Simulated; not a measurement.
Si: single-point calculation

- system: Si (Fd-3m, 2 atoms in the cell)
- method: DFT, PBEsol, plane waves, PAW, no spin polarisation

The structure derives from a Materials Project entry. Figures and captions count atoms from 1; the log counts them from 0 in places.

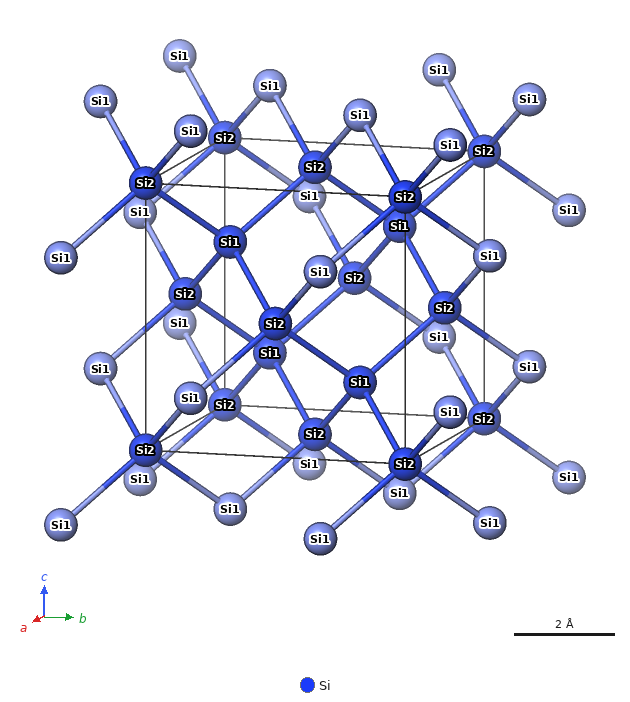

Figure 1. The input geometry (ball-and-stick view of the cell 4 times as large as that of the calculation, set on its symmetry axes, seen slightly off an axis; neighbours outside the cell are drawn fainter; atoms are numbered from 1 in the order of the input). An atom can appear more than once, as a periodic image.

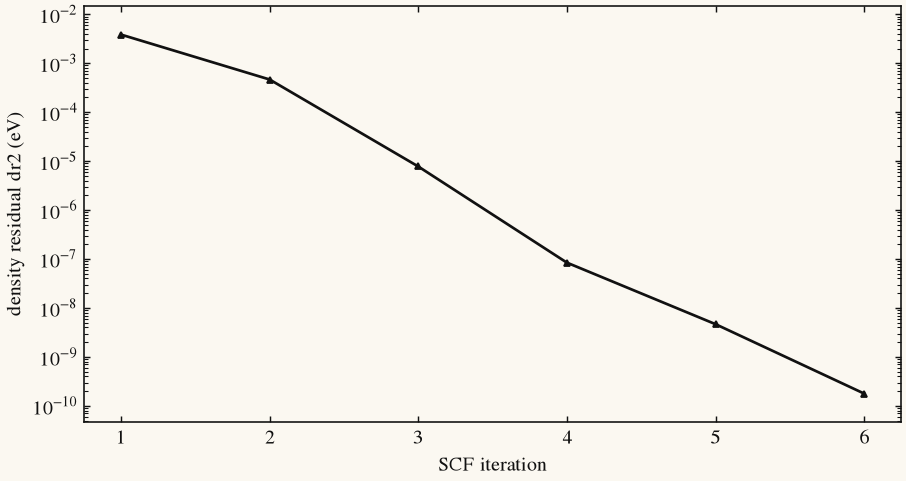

Figure 2. Convergence of the self-consistent field: density residual dr2 against the SCF iteration. The residual falls at every step.

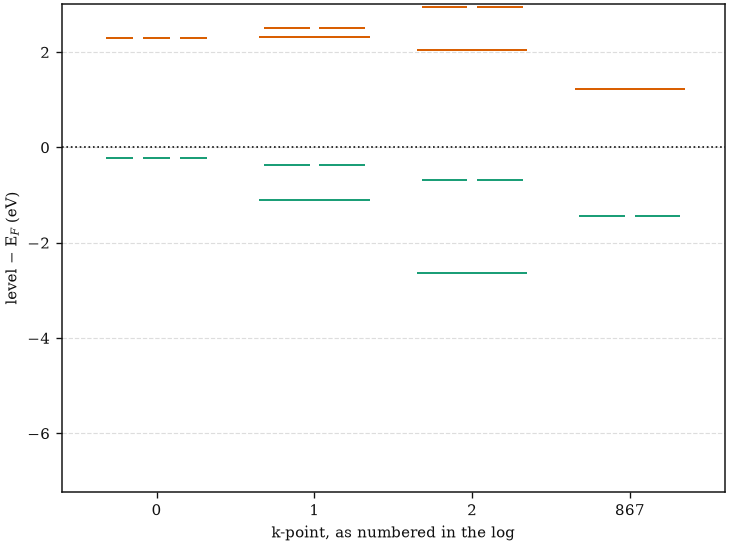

Figure 3. Kohn–Sham levels near the Fermi level (dotted) at the few k-points that the log prints; levels within 0.02 eV of each other stand side by side. Among these points the highest filled and lowest empty levels are 1.46 eV apart; the gap on the full mesh, 0.46 eV, has an edge at a point that isn't printed.

These pictures come from the run below.

Input:
```yaml
crystal:
  lattice:
    - [0.0, 2.7169170513, 2.7169170513]
    - [2.7169170513, 0.0, 2.7169170513]
    - [2.7169170513, 2.7169170513, 0.0]
  atoms:
    - { symbol: Si, position: [0.25, 0.25, 0.25] }
    - { symbol: Si, position: [0.0, 0.0, 0.0] }
  symmetry: { detect: false }
basis:
  ecutwfc: 420
kpoints:
  mp_grid: { grid: [12, 12, 12] }
hamiltonian:
  xc: pbesol
scf:
  occupations: { method: gaussian, width: 0.02 }
output:
  forces: true
  eigenvalues: true
  stress: true
```

Run as:
```bash
dft run input.yaml --threads 4 --pin off --max-ram 10240MiB --backend cpu --events-out ev --progress --plain --runs-dir out
```

The program's output:
```
Engine: dft, x86_64-unknown-linux-gnu
Pseudopotentials: kind: paw
Pseudopotential: Si, paw, valence charge 4, recommended cutoff 420 eV (normal), Si.paw
Functional definition: PBEsol
  exchange = pbesol_x
  correlation = pbesol_c
Crystal: 2 atoms, lattice volume = 40.111 Å³
Basis set: ecut = 420 eV, 749 PW (Γ), exchange–correlation on 54×54×54 points (8 copies of the dense FFT grid, shifted against one another)
Bands: 8, of which v1, the nominal top of the filled ones, is band 4 counted from 1 (3 counted from 0)
Symmetry: 1 space group operations
k-points: 868 of 1728 (time reversal used)
Non-local potential: Si, projectors of the file, l = 0: 2, l = 1: 2, l = 2: 2
PAW form: soft (Blöchl's): semilocal exchange-correlation on the pseudo side does not see the compensation charge
PAW frozen core: Si, regenerated for the run's functional, and the local potential with it (the file was generated under x = pbe(κ = 0.804, μ = 0.2195149727645171), c = pbe(β = 0.06672455060314922))
PAW one-centre angular grid: Si, 110 points (default); XC on 64 Gauss nodes
Initial density: superposition of atomic densities (neutral atoms: chi_scale 0, normalization atom), corrected by the library's trained network
Initial wavefunctions: pseudopotential atomic-orbital guess
Functional: x = pbesol(κ = 0.804, μ = 0.12345679012345678), c = pbesol(β = 0.046)
SCF iter   1: F=—  HF=-1242.985437 eV  |F-HF|=—  |Δ(HF+E_count)|=         —  Δρ=2.92e-3  dr2=3.85e-3  ethr=1.77e-3  ⟨swp⟩=6.3  Hψ=63581  notcnv=0
preconditioner: auto → none  [insulator: Δε(μ)=0.442 eV  Ē_g=9.412 eV  σ=0.020 eV  W_gap=1.00  n_scr=8 (ndim 8)  ℏωp=16.6 eV  f_vac=0.000  D(μ)=0.00/eV (n_scr^D=0)  ε∞_Penn≈4.1]
SCF iter   2: F=—  HF=-1242.984979 eV  |F-HF|=—  |Δ(HF+E_count)|=   4.58e-4  Δρ=1.11e-3  dr2=4.65e-4  ethr=4.81e-5  ⟨swp⟩=2.5  Hψ=17500  notcnv=0
SCF iter   3: F=—  HF=-1242.984957 eV  |F-HF|=—  |Δ(HF+E_count)|=   2.18e-5  Δρ=1.79e-4  dr2=7.77e-6  ethr=5.81e-6  ⟨swp⟩=2.0  Hψ=10416  notcnv=0
SCF iter   4: F=—  HF=-1242.984967 eV  |F-HF|=—  |Δ(HF+E_count)|=   9.94e-6  Δρ=1.69e-5  dr2=8.43e-8  ethr=9.71e-8  ⟨swp⟩=2.0  Hψ=9771  notcnv=0
iter 5 did not close the SCF: its close was put off for the readings that it lacked (scf_convergence_deferred on its scf_iter line)
SCF iter   5: F=-1242.984967 eV  HF=-1242.984967 eV  |F-HF|=6.86e-10  |Δ(HF+E_count)|=   1.21e-8  Δρ=4.61e-6  dr2=4.66e-9  ethr=1.05e-9  ⟨swp⟩=2.0  Hψ=9698  notcnv=0
SCF iter   6: F=-1242.984967 eV  HF=-1242.984967 eV  |F-HF|=1.20e-10  |Δ(HF+E_count)|=   1.16e-9  Δρ=5.73e-7  dr2=1.78e-10  ethr=5.83e-11  ⟨swp⟩=1.5  Hψ=21728  notcnv=0
SCF 1 converged in 6 iterations: F = -1242.984967 eV  dr2 = 1.78e-10
  greatest PAW one-centre occupation: 0.637 electrons in one spin orbital (limit 2), on the Si atom at site 1 (counted from 0), in its partial waves of l = 0
SCF converged after 6 iterations
Free energy (F): -1242.984967 eV
Harris-Foulkes:  -1242.984967 eV  (|F-HF|=1.20e-10)
Internal energy: -1242.984967 eV  (E = F + TS)
E sigma→0 (E₀):  -1242.984967 eV
Fermi energy:    6.395390 eV
--- Per-component energies (eV) ---
  E_band       = 8.664289
  E_kinetic    = 80.517978
  E_local      = -54.707300  (includes V_loc(G=0)·N_el)
  E_nonlocal   = 52.106390
  E_hartree    = 14.650257
  E_xc         = -109.326685
  E_vxc        = -93.620008  (∫ρ·V_xc dr)
  E_paw        = -997.888739  (= ΣΔE_a)
  E_vpaw       = -4.933330  (= ΣTr[D̂ρ^β])
  E_aug_tail   = 0.000012  (compensation charges beyond the density's cutoff)
  E_ewald      = -228.400001
  E_core_change = 0.063121  (= ΣΔE_core)
  E_smearing   = -0.000000  (= −TS)
  E_closure    = 0.000000  (closes the sum)
  Σ components = -1242.984967   (vs F -1242.984967, Δ=0.00e0)
--- Forces (eV/Å), atoms counted from 1 ---
  atom   1  Si    -0.00000100    -0.00000030     0.00000009
  atom   2  Si     0.00000078     0.00000005     0.00000034
  max |Σ_I F_I| component: 4.34e-7 eV/Å
--- Stress (GPa, compression-positive) ---
       -0.008925      -0.000004      -0.000006
       -0.000004      -0.008925      -0.000030
       -0.000006      -0.000030      -0.008925
  P = ⅓ Tr σ = -0.0089 GPa (-0.089 kbar)
--- Band table (eV; the first three rows and the last of 868) ---
  k-point 0: bands = ["-5.8126", "6.1634", "6.1634", "6.1634", "8.6828", "8.6828", "8.6828", "9.4543"]
  k-point 1: bands = ["-5.7214", "5.2955", "6.0180", "6.0180", "8.7169", "8.8957", "8.8957", "10.1249"]
  k-point 2: bands = ["-5.4507", "3.7662", "5.7095", "5.7095", "8.4464", "9.3323", "9.3323", "11.5438"]
  k-point 867: bands = ["-3.4689", "-0.8401", "4.9619", "4.9619", "7.6208", "9.4420", "9.4420", "13.6773"]
```

Results in brief:

| quantity | value |
| --- | --- |
| outcome | converged |
| space group (tolerance 0.01 Å) | Fd-3m (227) |
| electrons treated | 8 |
| free energy | −1242.9850 eV |
| Fermi energy | 6.395 eV |
| gap on the k-point mesh | 0.46 eV |
| pressure | −0.01 GPa |
| largest force (length of the vector) | under 0.001 eV/Å |
| hardware | 4 threads of Oxide Virtual Turin-like (Zen 5), 32 GiB of memory available, shared host |
| wall time | 5.7 s (CPU time 20 s) |
| peak memory | 0.74 GiB |

Notes:

Settings chosen away from the usual ones: crystal.symmetry set to {"detect": false}.
